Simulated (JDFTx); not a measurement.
# Run report: InSe, band-structure run

- system: InSe (R3m, 4 atoms in the cell)
- method: Kohn-Sham DFT of a periodic cell, LDA, PseudoDojo-SR-LDA-0.4.1-standard, no spin polarisation (JDFTx 1.7.0 (patched build))

The structure derives from an entry of the Crystallography Open Database.

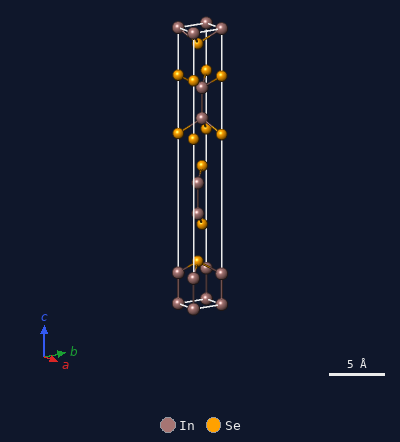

The structure as given in the input (ball-and-stick view of the cell 3 times as large as that of the calculation, set on its symmetry axes, seen slightly off an axis). An atom can appear more than once, as a periodic image.

### The input
```
lattice \
    3.7794522493    -3.7794522493     0.0000000000 \
    2.1820677735     2.1820677735    -4.3641355471 \
   15.9492884918    15.9492884918    15.9492884918
coords-type Lattice
ion In     0.8886000000     0.8886000000     0.8886000000 1
ion In     0.0000000000     0.0000000000     0.0000000000 1
ion Se     0.1719000000     0.1719000000     0.1719000000 1
ion Se     0.3835000000     0.3835000000     0.3835000000 1

ion-species pseudo/In.upf
ion-species pseudo/Se.upf
elec-cutoff 43 344
elec-ex-corr lda-PW
elec-smearing Fermi 0.0018374661
elec-n-bands 38
electronic-minimize nIterations 30 energyDiffThreshold 1e-06
davidson-band-ratio 1.3
forces-output-coords Cartesian
include path.kpoints
symmetries none
fix-electron-density run.$VAR

dump-name bands.$VAR
dump End Ecomponents EigStats BandEigs Kpoints Forces
```

### File path.kpoints
```
kpoint +0.0000000000 +0.0000000000 +0.0000000000 0.020000000000
kpoint +0.0714285714 +0.0000000000 +0.0000000000 0.020000000000
kpoint +0.1428571429 +0.0000000000 +0.0000000000 0.020000000000
kpoint +0.2142857143 +0.0000000000 +0.0000000000 0.020000000000
kpoint +0.2857142857 +0.0000000000 +0.0000000000 0.020000000000
kpoint +0.3571428571 +0.0000000000 +0.0000000000 0.020000000000
kpoint +0.4285714286 +0.0000000000 +0.0000000000 0.020000000000
kpoint +0.5000000000 +0.0000000000 +0.0000000000 0.020000000000
kpoint +0.5000000000 +0.0447862931 -0.0447862931 0.020000000000
kpoint +0.5000000000 +0.0895725862 -0.0895725862 0.020000000000
kpoint +0.5000000000 +0.1343588793 -0.1343588793 0.020000000000
kpoint +0.5000000000 +0.1791451724 -0.1791451724 0.020000000000
kpoint +0.8208548276 +0.5000000000 +0.1791451724 0.020000000000
kpoint +0.7807479741 +0.5000000000 +0.2192520259 0.020000000000
kpoint +0.7406411207 +0.5000000000 +0.2593588793 0.020000000000
kpoint +0.7005342672 +0.5000000000 +0.2994657328 0.020000000000
kpoint +0.6604274138 +0.5000000000 +0.3395725862 0.020000000000
kpoint +0.6203205603 +0.5000000000 +0.3796794397 0.020000000000
kpoint +0.5802137069 +0.5000000000 +0.4197862931 0.020000000000
kpoint +0.5401068534 +0.5000000000 +0.4598931466 0.020000000000
kpoint +0.5000000000 +0.5000000000 +0.5000000000 0.020000000000
kpoint +0.2500000000 +0.2500000000 +0.2500000000 0.020000000000
kpoint +0.0000000000 +0.0000000000 +0.0000000000 0.020000000000
kpoint +0.0339572586 +0.0000000000 -0.0339572586 0.020000000000
kpoint +0.0679145172 +0.0000000000 -0.0679145172 0.020000000000
kpoint +0.1018717759 +0.0000000000 -0.1018717759 0.020000000000
kpoint +0.1358290345 +0.0000000000 -0.1358290345 0.020000000000
kpoint +0.1697862931 +0.0000000000 -0.1697862931 0.020000000000
kpoint +0.2037435517 +0.0000000000 -0.2037435517 0.020000000000
kpoint +0.2377008104 +0.0000000000 -0.2377008104 0.020000000000
kpoint +0.2716580690 +0.0000000000 -0.2716580690 0.020000000000
kpoint +0.3056153276 +0.0000000000 -0.3056153276 0.020000000000
kpoint +0.3395725862 +0.0000000000 -0.3395725862 0.020000000000
kpoint +0.6604274138 +0.3395725862 +0.0000000000 0.020000000000
kpoint +0.6203205603 +0.3796794397 +0.0000000000 0.020000000000
kpoint +0.5802137069 +0.4197862931 +0.0000000000 0.020000000000
kpoint +0.5401068534 +0.4598931466 +0.0000000000 0.020000000000
kpoint +0.5000000000 +0.5000000000 +0.0000000000 0.020000000000
kpoint +0.6604274138 +0.6604274138 +0.1791451724 0.020000000000
kpoint +0.6403739871 +0.6403739871 +0.2192520259 0.020000000000
kpoint +0.6203205603 +0.6203205603 +0.2593588793 0.020000000000
kpoint +0.6002671336 +0.6002671336 +0.2994657328 0.020000000000
kpoint +0.5802137069 +0.5802137069 +0.3395725862 0.020000000000
kpoint +0.5601602802 +0.5601602802 +0.3796794397 0.020000000000
kpoint +0.5401068534 +0.5401068534 +0.4197862931 0.020000000000
kpoint +0.5200534267 +0.5200534267 +0.4598931466 0.020000000000
kpoint +0.5000000000 +0.5000000000 +0.5000000000 0.020000000000
kpoint +0.5000000000 +0.0000000000 +0.0000000000 0.020000000000
kpoint +0.6604274138 +0.1697862931 +0.1697862931 0.020000000000
kpoint +0.8208548276 +0.3395725862 +0.3395725862 0.020000000000
```

Launched with:
```bash
jdftx -c 1 -i bands.in -o bands.out
```

### The program's output
```
*************** JDFTx 1.7.0 (patched build) ***************

Input parsed successfully to the following command list (including defaults):
[... the input with its defaults ...]

---------- Initializing the Grid ----------
R =
[      3.77945     -3.77945            0  ]
[      2.18207      2.18207     -4.36414  ]
[      15.9493      15.9493      15.9493  ]
unit cell volume = 789.205
G =
[    0.83123   0.479911   0.131316  ]
[   -0.83123   0.479911   0.131316  ]
[ -5.63529e-18  -0.959821   0.131316  ]
Minimum fftbox size, Smin = [  140  140  140  ]
Chosen fftbox size, S = [  140  140  140  ]

---------- Initializing tighter grid for wavefunction operations ----------
R =
[      3.77945     -3.77945            0  ]
[      2.18207      2.18207     -4.36414  ]
[      15.9493      15.9493      15.9493  ]
unit cell volume = 789.205
G =
[    0.83123   0.479911   0.131316  ]
[   -0.83123   0.479911   0.131316  ]
[ -5.63529e-18  -0.959821   0.131316  ]
Minimum fftbox size, Smin = [  100  100  100  ]
Chosen fftbox size, S = [  100  100  100  ]

---------- Exchange Correlation functional ----------
Initalized Slater LDA exchange.
Initalized Perdew-Wang LDA correlation.

---------- Setting up pseudopotentials ----------
Width of ionic core gaussian charges (only for fluid interactions / plotting) set to 0

Reading pseudopotential file 'pseudo/In.upf':
  'In' pseudopotential, 'SLA  PW   NOGX NOGC' functional
  Generated using ONCVPSP code by D. R. Hamann
  13 valence electrons, 3 orbitals, 6 projectors, 1001 radial grid points, with lMax = 2
    4D    l: 2   occupation: 10.0   eigenvalue: -0.687856
    5S    l: 0   occupation:  2.0   eigenvalue: -0.311709
    5P    l: 1   occupation:  1.0   eigenvalue: -0.099150
  Core radius for overlap checks: 2.17 bohrs.

Reading pseudopotential file 'pseudo/Se.upf':
  'Se' pseudopotential, 'SLA  PW   NOGX NOGC' functional
  Generated using ONCVPSP code by D. R. Hamann
  16 valence electrons, 3 orbitals, 6 projectors, 1001 radial grid points, with lMax = 2
    3D    l: 2   occupation: 10.0   eigenvalue: -1.961952
    4S    l: 0   occupation:  2.0   eigenvalue: -0.642496
    4P    l: 1   occupation:  4.0   eigenvalue: -0.244581
  Core radius for overlap checks: 1.82 bohrs.

Initialized 2 species with 4 total atoms.

Folded 50 k-points by 1x1x1 to 50 k-points.

---------- Setting up k-points, bands, fillings ----------
No reducable k-points.
Computing the number of bands and number of electrons
Calculating initial fillings.
nElectrons:  58.000000   nBands: 38   nStates: 50

----- Setting up reduced wavefunction bases (one per k-point) -----
average nbasis = 10629.880 , ideal nbasis = 10628.852

---------- Setting up ewald sum ----------
Optimum gaussian width for ewald sums = 3.279123 bohr.
Real space sum over 2197 unit cells with max indices [  6  6  6  ]
Reciprocal space sum over 6859 terms with max indices [  9  9  9  ]

---------- Allocating electronic variables ----------
Reading n from file 'run.n' ... done
Initializing wave functions:  linear combination of atomic orbitals
Note: number of bands (38) exceeds available atomic orbitals (36)

----------- Band structure minimization -------------
Minimization will be done independently for each quantum number.

---- Minimization of quantum number:     0  [ +0.0000000 +0.0000000 +0.0000000 ]  0.040000000 ----
BandDavidson: Iter:   0  Eband: -0.467577921805490
BandDavidson: Iter:   1  Eband: -0.492013638765940  dEband: -2.443572e-02
BandDavidson: Iter:   2  Eband: -0.497811480600803  dEband: -5.797842e-03
BandDavidson: Iter:   3  Eband: -0.499905604172899  dEband: -2.094124e-03
[... 818 lines of inner loops ...]
BandDavidson: Iter:  11  Eband: -0.510485124313731  dEband: -1.602791e-06
BandDavidson: Iter:  12  Eband: -0.510486063694187  dEband: -9.393805e-07
BandDavidson: Converged (dEband<1.000000e-06)
	FillingsUpdate:  mu: +0.274675330  nElectrons: 58.000000
WARNING: these k-points are no uniform mesh, so that mu and the fillings of partly filled bands are only those of these points: take mu from the calculation that made the density or potential.

Dumping 'bands.eigStats' ...
	eMin: -1.478841 at state 22 ( [ +0.000000 +0.000000 +0.000000 ] spin 0 )
	HOMO: +0.270357 at state 20 ( [ +0.500000 +0.500000 +0.500000 ] spin 0 )
	mu  : +0.274675
	LUMO: +0.277811 at state 46 ( [ +0.500000 +0.500000 +0.500000 ] spin 0 )
	eMax: +0.583359 at state 0 ( [ +0.000000 +0.000000 +0.000000 ] spin 0 )
	HOMO-LUMO gap: +0.007455
	Optical gap  : +0.007455 at state 46 ( [ +0.500000 +0.500000 +0.500000 ] spin 0 )
Done!
```

### Key numbers

- outcome: converged
- space group (tolerance 0.01 Å): R3m (160)
- electrons treated: 58
- gap on the band path: 0.20 eV
- hardware: 1 thread of Intel Xeon @ 2.50GHz (Skylake/Cascade Lake), 32 GiB of memory available, shared host
- wall time: 17 min
- peak memory: 0.64 GiB

### Notes

Points of doubt noted for this run: coarse mesh. The k-point mesh is coarse for a cell of this size, so the results may not be converged.
